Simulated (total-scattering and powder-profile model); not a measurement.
# Li₂CoCl₄: G(r) from the crystal structure

Li₂CoCl₄, orthorhombic, space group Cmmm (No. 65), a = 7.238 Å, b = 9.831 Å and c = 3.589 Å (computed by DFT). The reduced pair distribution function G(r) below was computed from this structure for X-rays, with data up to Q = 18 Å⁻¹.

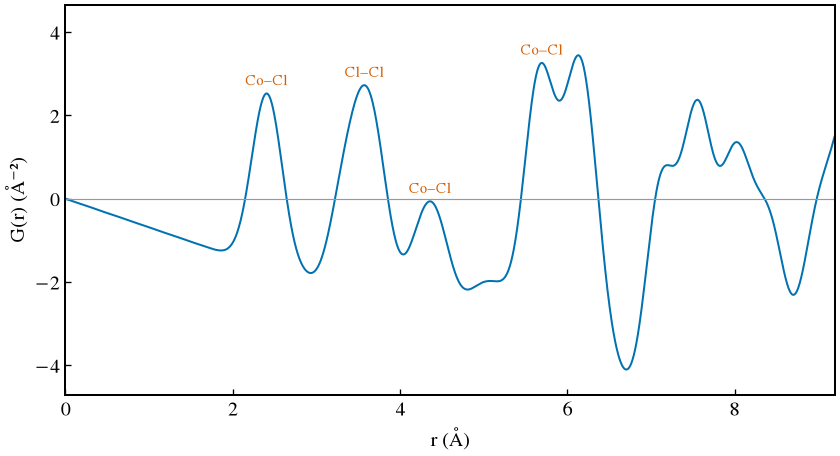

The first peak, at 2.41 Å, comes from Co–Cl pairs: in the structure Co has two Cl neighbours at 2.30 Å. Co–Cl pairs at 2.44 Å and Li–Cl pairs at 2.46 to 2.55 Å lie under the same peak or beside it. Next come Cl–Cl pairs at 3.31 to 3.35 Å. With X-rays a pair counts by the product of its electrons: Co–Co weighs 81 times as much as Li–Li. Below the first distance there are no pairs, so G(r) falls along −4πρ₀r, here with ρ₀ = 0.055 atoms/Å³.
